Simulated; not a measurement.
# Where Na_Al puts its levels in the gap of AlN (F-43m), part 2 of 2

Aim: at which Fermi levels does Na_Al in AlN (F-43m) change its charge? The model is a cell of 54 host atoms with 1 Al taken out and 1 Na put in.

Place-levels on r2SCAN runs: charge-transition levels and formation energies with image-charge correction and potential alignment at the atomic sites; PAW set soft_1.

So far: Set-up; The runs of each charge state.

## 3. place-levels, r2SCAN

A charged cell interacts with its images and the background, and its potential has another zero than the host's. place-levels removes the first by a point-charge model, screened by the static dielectric constant since the ions have relaxed around the charge, and the second by comparing potentials at atoms far from the defect.

The host is a run of the defect-free crystal in the same cutoffs, grids and k-points, so that basis and sampling errors cancel in part in the differences. The host is run in a cell of 2 atoms on a matching mesh. Its band edges are searched through the zone by a band path, so the gap is smaller than, or equal to, that on the mesh. Chemical potentials are energies per atom of Al (fcc) and Na (bcc), run with the same functional and cutoff.

Contents of levels.point.yaml:

```yaml
host:
  run: host.point.run
states: [qm2.point.run, qm1_M1.point.run, q0.point.run, q0_M2.point.run, qp1_M1.point.run, qp1_M3.point.run]
geometry_from:
  qm2.point.run: qm2.relax.run
  qm1_M1.point.run: qm1_M1.relax.run
  q0.point.run: q0.relax_smeared.run
  q0_M2.point.run: q0_M2.relax.run
  qp1_M1.point.run: qp1_M1.relax.run
  qp1_M3.point.run: qp1_M3.relax.run
  host.point.run: host.relax.run
chemical_potentials:
  Al:
    energy: -540.418346
    dataset: <sha256 of the dataset>
  Na:
    energy: -1488.616329
    dataset: <sha256 of the dataset>
epsilon: 4.64
static_epsilon: 8.51
vertical:
  - { from: qm2.point.run, to: qm2.point_neutral.run }
  - { from: qm1_M1.point.run, to: qm1_M1.point_neutral.run }
  - { from: qp1_M1.point.run, to: qp1_M1.point_neutral.run }
  - { from: qp1_M3.point.run, to: qp1_M3.point_neutral.run }
```

The run is started by

```
$ dft place-levels levels.point.yaml -- --threads 4 --pin off --max-ram 7536MiB
```

The program printed:

```text
[... repeated set-up lines and file paths are left out, and long positions are rounded to six places ...]
(+1/0) 0.636 eV above the valence edge, 3.282 eV under the conduction edge
(0/-1) 1.368 eV above the valence edge, 2.550 eV under the conduction edge
(-1/-2) 1.938 eV above the valence edge, 1.980 eV under the conduction edge
formation energy of charge +1: +6.875 eV with the Fermi level at the valence edge
formation energy of charge 0: +7.512 eV with the Fermi level at the valence edge
formation energy of charge -1: +8.880 eV with the Fermi level at the valence edge
formation energy of charge -2: +10.818 eV with the Fermi level at the valence edge
vertical -2 to 0: no energy, since no alignment is typed
  the change from vertical[0].from (qm2.point.run) to vertical[0].to (qm2.point_neutral.run): by its potential at epsilon 4.64 it stands at 0.414 0.748 0.749, with an rms radius of about 2.2 Å (1.3 1.3 1.3 Å across the planes of the cell's vectors); [...]
vertical -1 to 0: no energy, since no alignment is typed
  the change from vertical[1].from (qm1_M1.point.run) to vertical[1].to (qm1_M1.point_neutral.run): by its potential at epsilon 4.64 it stands at 0.410 0.743 0.780, with an rms radius of about 2.3 Å (1.5 1.5 0.8 Å across the planes of the cell's vectors); [...]
vertical +1 to 0: no energy, since no alignment is typed
  the change from vertical[2].from (qp1_M1.point.run) to vertical[2].to (qp1_M1.point_neutral.run): by its potential at epsilon 4.64 it stands at 0.401 0.734 0.733, with an rms radius of about 1.4 Å (0.8 0.8 0.8 Å across the planes of the cell's vectors); [...]
vertical +1 to 0: no energy, since no alignment is typed
  the change from vertical[3].from (qp1_M3.point.run) to vertical[3].to (qp1_M3.point_neutral.run): by its potential at epsilon 4.64 it stands at 0.388 0.722 0.721, with an rms radius of about 1.6 Å (0.9 0.9 0.9 Å across the planes of the cell's vectors); [...]
  edges by r2scan, gap 3.918 eV; the host is sampled to repeats of 18.54 Å
  the defect's cells are sampled to repeats of 18.54 Å, like sampling
  charge +1: -26015.8574 eV with its correction of +0.163 eV, at epsilon 8.51, aligned at sites: -0.1333 eV, mean over 19 atomic sites at or beyond 4.63 Å from the host's site at [0.3332, 0.6666, 0.6666] by the defect at [0.3333, 0.6667, 0.6667], with [...]
  charge 0: +0.000 eV for its dipole among its images, +0.000 omitted
  charge -1: -26000.4514 eV with its correction of +0.352 eV, at epsilon 8.51, aligned at sites: -0.0564 eV, mean over 19 atomic sites at or beyond 4.63 Å from the host's site at [0.3332, 0.6666, 0.6666] by the defect at [0.3333, 0.6667, 0.6667], with [...]
  states[1] (qm1_M1.point.run): levels filled in part (TS 0.003 eV): its energy is of no whole electron's
  charge -2: -25991.8127 eV with its correction of +1.214 eV, at epsilon 8.51, aligned at sites: -0.0152 eV, mean over 19 atomic sites at or beyond 4.63 Å from the host's site at [0.3332, 0.6666, 0.6666] by the defect at [0.3333, 0.6667, 0.6667], with [...]
  charge +1: states[4] (qp1_M1.point.run) stands 0.151 eV higher, with a moment of 1.00 μB against 3.00
  charge 0: states[2] (q0.point.run) stands 0.474 eV higher, with a moment of 0.00 μB against 2.00
  states[2] (q0.point.run): levels filled in part (TS 0.022 eV): its energy is of no whole electron's
  of states[5] (qp1_M3.point.run): its alignment with the host at atomic sites is doubtful: the mean over the far sites moves by -0.0646 eV from their farther parts to their nearer, more than 0.05 eV. [...]
  of states[3] (q0_M2.point.run): its alignment with the host at atomic sites is doubtful: the mean over the far sites moves by +0.0685 eV from their farther parts to their nearer, more than 0.05 eV. [...]
  of states[1] (qm1_M1.point.run): it parts from the run at its places by a charge that spreads by about 1.5 Å along one vector (1.3 Å or more is wide), by its potential at epsilon 4.64, taken for that of held ions (one typed too small widens it), where the [...]
  of states[0] (qm2.point.run): it parts from the run that its charge is read beside by 2 carriers, of which the mean alone is read, by its potential at epsilon 4.64, taken for that of held ions (one typed too small widens it): that is narrow, but one of them [...]
  of states[4] (qp1_M1.point.run): its alignment with the host at atomic sites is doubtful: the mean over the far sites moves by -0.0693 eV from their farther parts to their nearer, more than 0.05 eV. [...]
  of vertical[0].from (qm2.point.run): it parts from the run that its charge is read beside by 2 carriers, of which the mean alone is read, by its potential at epsilon 4.64, taken for that of held ions (one typed too small widens it): that is narrow, but one [...]
  vertical[0].to (qm2.point_neutral.run): levels filled in part (TS 0.026 eV): its energy is of no whole electron's
  vertical[1].from (qm1_M1.point.run): levels filled in part (TS 0.003 eV): its energy is of no whole electron's
  of vertical[1].from (qm1_M1.point.run): stability_check_not_made; [...]
  vertical[1].to (qm1_M1.point_neutral.run): levels filled in part (TS 0.022 eV): its energy is of no whole electron's
  of vertical[2].from (qp1_M1.point.run): stability_check_not_made
  vertical[2].to (qp1_M1.point_neutral.run): levels filled in part (TS 0.021 eV): its energy is of no whole electron's
  of vertical[3].from (qp1_M3.point.run): stability_check_not_made
  vertical[3].to (qp1_M3.point_neutral.run): levels filled in part (TS 0.022 eV): its energy is of no whole electron's
```

Wall time 0.94 s (4 threads of Arm Neoverse N1, shared host).

Levels between the charges placed, in eV above the valence top:

```csv
,gap (eV),(+1/0),(0/−1),(−1/−2)
r2SCAN,3.92,0.64,1.37,1.94
```

Corrections by state:

```csv
charge,moment (μB),image terms and alignment (eV),band filling (eV),ε used,"over the lowest of its charge, as the program ranks them, band filling apart (eV)"
+1,3.0,0.163,-,8.51,0.000
0,2.0,0.000,-,-,0.000
−1,1.0,0.352,-,8.51,0.000
−2,0.0,1.214,-,8.51,0.000
+1,1.0,0.159,-,8.51,0.151
0,0.0,0.000,-,-,0.474
```

The charged structures listed were also run neutral, and place-levels reads from each pair, by the potential or the spins, how wide the charge is by which they differ; that can be the carrier of either run.

```
charge  rms radius (Å)  spread where it is widest against the cell (Å)  wide from (Å)  reading
    +1             1.6                                            0.93           1.31   narrow
    −1             2.3                                            1.49           1.31     wide
    −2             2.2                                            1.26           1.31   narrow
```

The neutral runs of these pairs need not share the spin of the lowest neutral state, and very wide values only mean spread over the cell.

From the program's caveats on the states, each cut to its opening words:

- charge +1 (3 μB): its alignment with the host at atomic sites is doubtful: the mean over the far sites moves by -0.0646 eV from their farther parts to their nearer, more than [...]
- charge +1 (3 μB), 0 (2 μB), −1 (1 μB), +1 (1 μB): flagged: stability check not made
- charge 0 (2 μB): its alignment with the host at atomic sites is doubtful: the mean over the far sites moves by +0.0685 eV from their farther parts to their nearer, more than [...]
- charge −1 (1 μB): it parts from the run at its places by a charge that spreads by about 1.5 Å along one vector (1.3 Å or more is wide), by its potential at epsilon 4.64, taken [...]
- charge −1 (1 μB): its alignment with the host at atomic sites is doubtful: the mean over the far sites moves by +0.2253 eV from their farther parts to their nearer, more than [...]
- charge −1 (1 μB): the host's ions (past the first shell or, of a walk that freed a part, those that it held) aren't shown at rest: they stand up to 0.059 Å off their sites, 0.35 [...]
- charge −2: it parts from the run that its charge is read beside by 2 carriers, of which the mean alone is read, by its potential at epsilon 4.64, taken for that of held [...]
- charge −2: its alignment with the host at atomic sites is doubtful: the mean over the far sites moves by +0.3800 eV from their farther parts to their nearer, more than [...]
- charge +1 (1 μB): its alignment with the host at atomic sites is doubtful: the mean over the far sites moves by -0.0693 eV from their farther parts to their nearer, more than [...]

The host's formation energy from the elements is -1.603 eV per atom; it sets how far the chemical potentials can move.

Limit set by the element alone; other compounds of these elements are not counted. Chemical potentials from the elements' reference states: Al 0.00 eV, N -3.21 eV, Na 0.00 eV. Formation energies (Al-rich), with the Fermi level at the valence top and at the conduction bottom (gap 3.92 eV):

```csv
charge,at valence top (eV),at conduction bottom (eV),correction included (eV)
+1,6.88,10.79,0.16
0,7.51,7.51,0.00
−1,8.88,4.96,0.35
−2,10.82,2.98,1.21
```

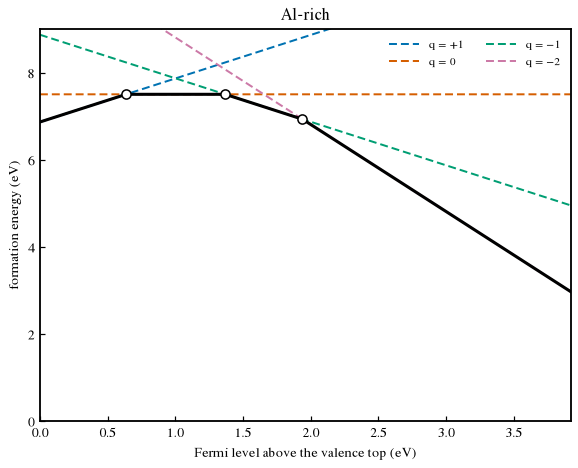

Formation energy against Fermi level; the thick line follows the lowest charge state and circles mark the transition levels.

Limit set by the element alone; other compounds of these elements are not counted. Chemical potentials from the elements' reference states: N 0.00 eV, Al -3.21 eV, Na 0.00 eV. Formation energies (N-rich), with the Fermi level at the valence top and at the conduction bottom (gap 3.92 eV):

```
charge  at valence top (eV)  at conduction bottom (eV)  correction included (eV)
    +1                 3.67                       7.59                      0.16
     0                 4.31                       4.31                      0.00
    −1                 5.67                       1.76                      0.35
    −2                 7.61                      -0.22                      1.21
```

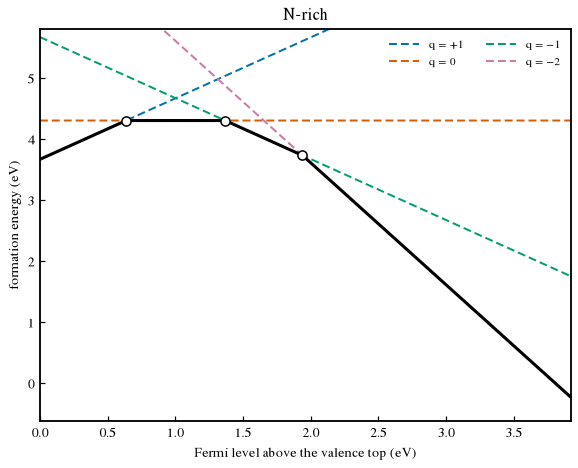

Formation energy against Fermi level; the thick line follows the lowest charge state and circles mark the transition levels.

Charge transition levels, in eV, zero at the valence-band top of the host:

```
       conduction bottom  valence top
Na_Al               3.92         0.00
```

```csv
,level,energy (eV)
Na_Al,(+1/0),0.64
Na_Al,(0/−1),1.37
Na_Al,(−1/−2),1.94
```

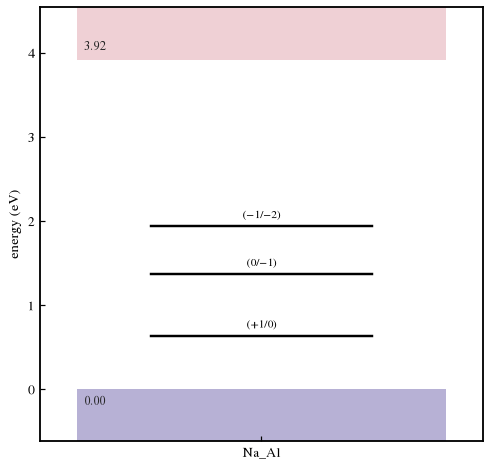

Charge transition levels. Shaded: valence and conduction bands.

## 4. Summary of results

```json
{
 "gap of the host": "3.92 eV (r2SCAN)",
 "level (plus 1/0)": "0.64 eV above the valence top",
 "level (0/minus 1)": "1.37 eV above the valence top",
 "level (minus 1/minus 2)": "1.94 eV above the valence top",
 "lowest of the charges placed, just above the valence top (0.02 eV)": "+1",
 "lowest of the charges placed, just below the conduction bottom (0.02 eV)": "−2",
 "lowest formation energy at mid-gap of the charges run, Al-rich": "6.90 eV",
 "lowest formation energy at mid-gap of the charges run, N-rich": "3.69 eV"
}
```

**Reading.** Of the charges placed (−2, −1, 0 and +1), the lowest changes at 0.64 eV (+1/0), 1.37 eV (0/−1) and 1.94 eV (−1/−2) above the valence top, in a gap of 3.92 eV. Charges above +1 and below −2 were not placed, so these runs say nothing of levels that involve them. States placed: +1 at 3 μB and 1 μB; 0 at 2 μB and 0 μB; −1 at 1 μB; −2 at 0 μB. Other spin states or structures, where not listed, weren't placed. Na is taken at its element; compounds, which aren't counted here, bound the chemical potentials and would shift these formation energies. The program doubts the alignment of potentials for at least one state, a sign that the cell is small. Limits: r2SCAN makes the gap too small and tends to spread out bound carriers; where a gas molecule sets a chemical potential or the host's formation energy, its binding is uncorrected; force components of up to 0.54 eV/Å remain in a run at the final settings.

[Logs are printed without paths, hosts, clocks, repeated set-up lines and the standing remarks that a program may print on its own settings, such as how far it seeks lower states.]

[Hosts, paths, dates, database ids (printed as entryN), source tags and the programs' standing remarks are cut or masked in the printed files.]

[Where a table of states has a column of steps, it counts the stored structures, which are thinned; the runs took as many ionic steps or more.]

[A defect's name tells the site on which it was built; relaxed atoms can leave that site.]

[For some hosts the program warned that the k-mesh of the response run may be too coarse for force constants and the static dielectric constant; such warnings are not shown here.]
